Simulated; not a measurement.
# Relaxation around Ba on the Zn site in ZnO

Ba on the Zn site in ZnO, a crystal with space group P6₃mc: neutral, in a supercell of 72 atoms. The atoms were relaxed with r²SCAN.

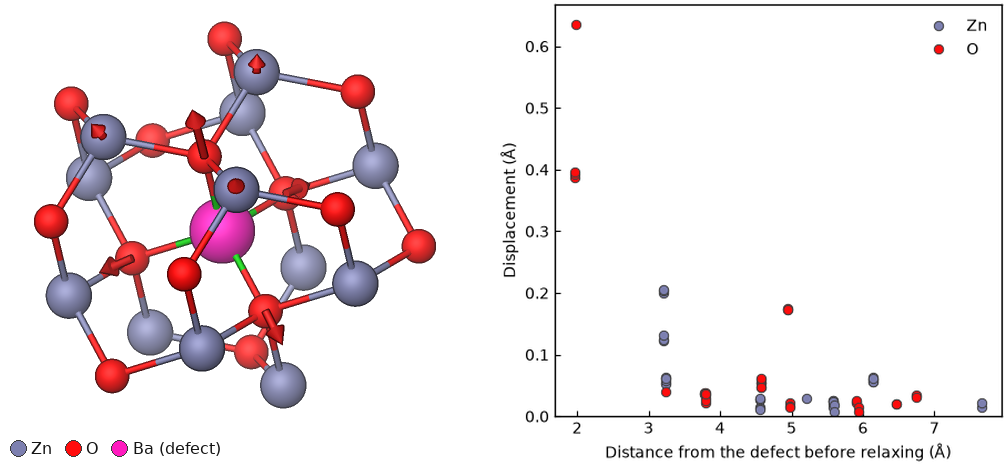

Left: the surroundings of the defect before relaxing, with arrows 2 times as long as the displacements. Right: how far each other atom moves.

The nearest neighbours of the Ba atom are four O. Their distance from it grows from 1.97 to 2.43 Å on average. They don't all do so alike: afterwards they lie between 2.41 and 2.47 Å away. Ba itself leaves the site's centre by 0.14 Å. The largest displacement of another atom is 0.64 Å; beyond 4.9 Å, half the shortest distance between a defect and its periodic image, no atom moves by more than 0.18 Å.

Cost of the run (relaxation of atoms, r2SCAN, BaZn35O36, 72 atoms, k-mesh 1×1×1, cutoff 500 eV): 3.9 min of wall time on 4 threads of Arm Neoverse V2, shared host.
